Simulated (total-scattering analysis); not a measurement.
# Neighbours in liquid CdTe

Liquid CdTe at 1800 K, in a periodic box of 600 atoms; classical molecular dynamics, Stillinger-Weber II-VI potential (Zhou et al., Phys. Rev. B 88, 085309 (2013)). The density is 6.23 g/cm³, the mean pressure 3.4 GPa at fixed volume. All curves are averages over 8.4 ps. How it was made: 600 atoms placed at random at 6.23 g/cm³, melted at 2600 K for 8 ps, cooled at 100 K/ps. Whether it lies above its melting point isn't tested.

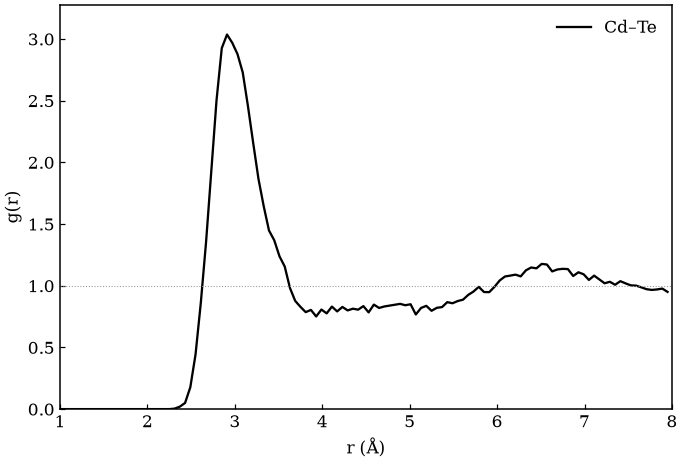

The Cd–Te curve has its first peak at 2.89 Å and its first minimum at 3.94 Å. Counting up to there gives 4.67 Te atoms around each Cd. g(r) doesn't fall to zero there (it stays at 0.78), so the count depends somewhat on where the shell is taken to end. At larger r the curves settle towards 1, since the order is only local. Te–Te and Cd–Cd are left out.

Values given without a source come from calculations.

Cost of the run (LAMMPS, dynamics of 58172 steps in all, CdTe, 600 atoms): 46 s of wall time on 1 thread of Intel Xeon 6975P-C (Granite Rapids), shared host.
